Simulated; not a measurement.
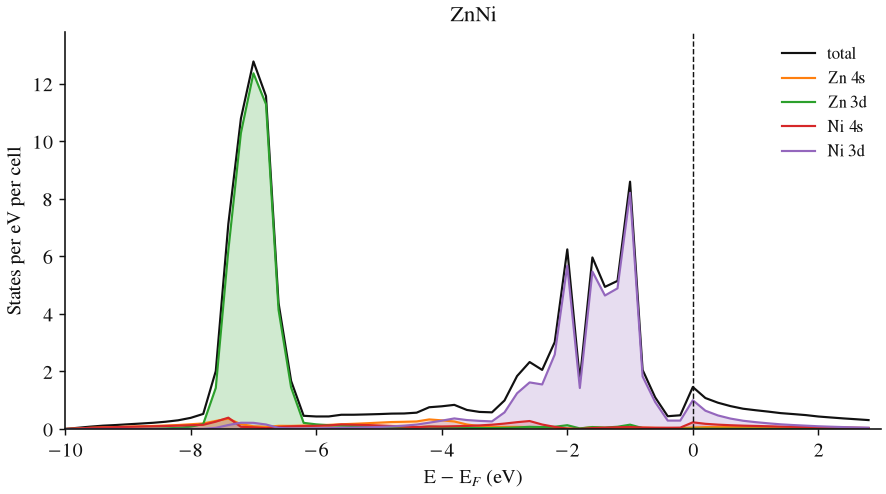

Density of states of ZnNi, space group Pm-3m, 2 atoms in the cell. DFT, PBE, all-electron LAPW, scalar-relativistic, no spin polarisation, 13×13×13 k mesh. Energies are counted from the Fermi level. The partial curves are projected on atomic shells; they sum to less than the total at higher energies, where shells without a projector contribute.

It is a metal. The density of states at the Fermi level isn't well fixed here: it changes fast, and within 0.3 eV it runs from 0.46 to 1.5 per eV and cell. By projected weight, the states within 0.3 eV of the Fermi level are Ni 3d (75 %) and Ni 4s (20 %). Over the range shown, the centre of the Zn 3d weight lies 6.9 eV below the Fermi level, and the shell is essentially full. The tallest peak in the window is at −7.0 eV; by projected weight it is Zn 3d almost alone.

The run has no spin polarisation, so a magnetic state may lie lower.

Run time: the run behind this (2 atoms in its input) took 12 s on one thread (processor not recorded). The program was a development build.
